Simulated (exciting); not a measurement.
# X-ray absorption near the Cu L₃ edge of LuCuS₂, electron and core hole interacting

LuCuS₂ in the trigonal space group P3m1, with a = 3.830 Å and c = 6.066 Å. The absorbing Cu atom has four S at 2.28 to 2.34 Å as nearest neighbours. The all-electron program exciting solved the Bethe–Salpeter equation for the Cu L₃ edge on LDA bands, with 33 empty bands on 4 × 4 × 2 k-points and a Lorentzian half width of 0.45 eV. The curves differ in how much of the interaction between the excited electron and the core hole they keep.

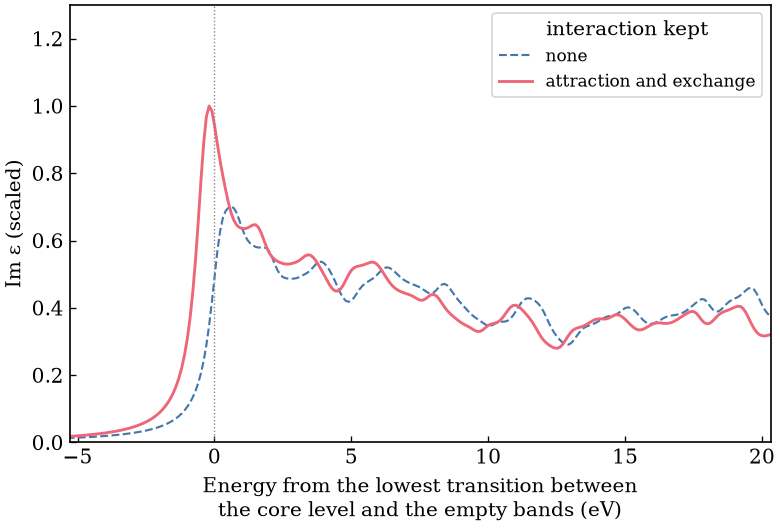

In the range drawn the curve without any interaction is highest at 0.6 eV, the one with the full interaction at −0.2 eV. Of the absorption drawn, the part below 3 eV rises from 23 to 30 %: the attraction between the electron and the hole moves weight down. The first bright line lies 0.4 eV below the plot's zero, too little on such a mesh to tell whether the core hole binds the electron. On 32 k-points such energies aren't converged. Small wiggles at higher energy come partly from the coarse mesh. The computed onset is no measured edge energy, so only energy differences are shown. Whether LuCuS₂ takes this structure at room conditions isn't tested here.

Measured cost of this study's runs, whether or not they are used above (exciting, LDA, LAPW, LuCuS2, 4 atoms), on shared hosts:

| run | k-mesh | empty bands | hardware | runs | wall time |
| --- | --- | --- | --- | --- | --- |
| SCF | 5×5×2 | – | 2 MPI ranks of Intel Xeon Platinum 8488C (Sapphire Rapids) | 2 | 52 to 58 s each |
| core-level BSE | 4×4×2 | 33 | 2 MPI ranks of Intel Xeon Platinum 8488C (Sapphire Rapids) | 1 | 18 min |
| independent-particle core spectrum, from stored matrix elements | 4×4×2 | 33 | 2 threads of Intel Xeon Platinum 8488C (Sapphire Rapids) | 1 | 3 s |

Each time is that of one step. Some steps read the files of earlier runs, which need not all be listed here.
